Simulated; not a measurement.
# How the lattice of LaIrSi₃ takes up heat

LaIrSi₃ in the tetragonal space group I4mm, a = 4.255 Å and c = 9.814 Å. The phonons behind the curve were computed with PBEsol from force constants that density-functional perturbation theory gave on 4 × 4 × 4 wavevectors (a plane-wave cutoff of 420 eV and 12 × 12 × 12 k-points), at the computed lattice constants.

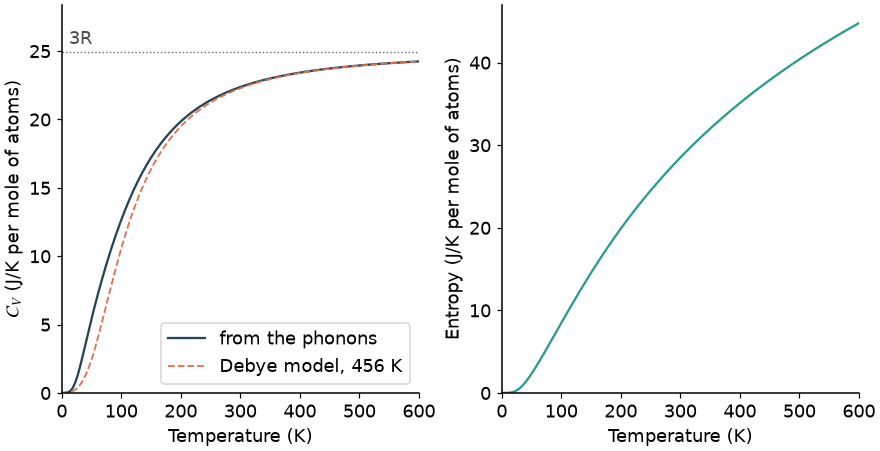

At 300 K the heat capacity is 22.4 J/K per mole of atoms, 90 % of the classical 3R = 24.9. It passes half of the classical value at 98 K. The highest phonon frequency is 434 cm⁻¹, which corresponds to 625 K: far below that temperature the stiffest modes are hardly excited. The dashed line is a Debye model with 456 K, taken from the second moment of the spectrum. It departs most near 60 K, where it is 3.2 J/K lower than the sum over the computed modes. The vibrational entropy at 300 K is 28.5 J/K per mole of atoms. All of this is harmonic, at constant volume.

Cost of the run (DFPT phonons, PBEsol, LaSi3Ir, 5 atoms, k-mesh 12×12×12, cutoff 420 eV, q-mesh 4×4×4): 29 s of wall time on 1 × NVIDIA GB200 (shared by up to 2 runs) with 16 threads of Arm Neoverse V2, shared host.
